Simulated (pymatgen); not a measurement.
# KFeS₂O₈: X-ray and neutron lines compared

KFeS₂O₈ (space group C2/m, No. 12), with a = 8.152 Å, b = 5.153 Å, c = 7.877 Å and β = 94.9°. The two patterns below are simulations from the same structure, for Co Kα radiation (1.7903 Å) and neutrons of 2.0775 Å (without magnetic scattering). The axis d doesn’t depend on the wavelength, so lines of the same planes stand at the same place.

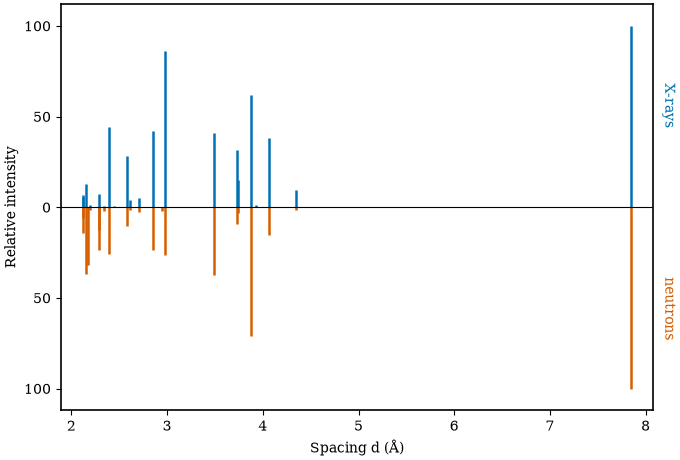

(001), at d = 7.848 Å, is the strongest line with both in the range shown. (112̄) goes from 86 % with X-rays to 27 % with neutrons. X-rays scatter from electrons, so Fe with 26 of them outweighs O with 8, and the atoms' scattering falls off towards small d. Neutrons scatter from nuclei, without such a fall-off, and with scattering lengths that have nothing to do with the number of electrons: 9.4 fm for Fe, 3.7 fm for K, 2.8 fm for S and 5.8 fm for O. The X-ray pattern was computed with the atoms at rest, the neutron pattern with B factors of 0.6 to 0.9 Å². Both patterns are scaled to their strongest line in the range shown; lines under about 0.5 % are missing.

Run times and hardware (pymatgen, KFeS2O8), all on 1 thread of Arm Neoverse V1, shared host:

| run | wall time |
| --- | --- |
| X-ray powder pattern | 1.6 s |
| neutron powder pattern | 1.5 s |
